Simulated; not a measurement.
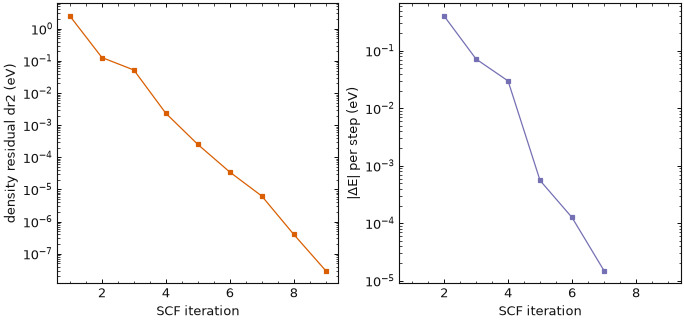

The plot shows the SCF iterations of a calculation: density residual dr2, step-to-step change of the Harris–Foulkes energy. Energy differences below 3 × 10⁻⁶ eV aren't drawn.

PtPb (4 atoms in the cell), run with an electronic-structure code.

```
crystal:
  lattice:
    - [4.250001330698, 2.886753697352e-11, 0.0]
    - [-2.125000665374, 3.680609118488, 0.0]
    - [0.0, 0.0, 5.4560005777]
  atoms:
    - { symbol: Pt, position: [0.3333333333333, 0.6666666666667, 0.25] }
    - { symbol: Pt, position: [0.6666666666667, 0.3333333333333, 0.75] }
    - { symbol: Pb, position: [0.0, 0.0, 0.0] }
    - { symbol: Pb, position: [0.0, 0.0, 0.5] }
basis:
  ecutwfc: 500
  ecutrho_ratio: 4
kpoints:
  mp_grid: { grid: [10, 10, 6] }
hamiltonian:
  xc: r2scan
  hubbard: { sites: [{ species: Pt, l: d, u_eff: -5.0 }] }
scf:
  occupations: { method: gaussian, width: 0.05 }
  max_iter: 80
output:
  forces: true
  stress: true
```

Command:
```bash
dft run input.yaml --threads 4 --pin off --max-ram 9216MiB --backend cpu --events-out ev --progress --plain --runs-dir out
```

How did this run end?

Answer. It converged, after 9 iterations. The residual falls at every step.

What is the residual at the start and at the end?

Answer. It starts near 2 and ends near 3 × 10⁻⁸ eV.

Is anything amiss with this input?

Answer. The input holds a fault (an enormous or negative U). The SCF closed all the same, which doesn't make the results meaningful for the real system.

The run behind this (4 atoms in its input) took 8.3 s of wall time on 4 threads of Arm Neoverse V1, with a peak memory of 0.81 GiB. The host was shared, so the time is rough. The program was a development build.
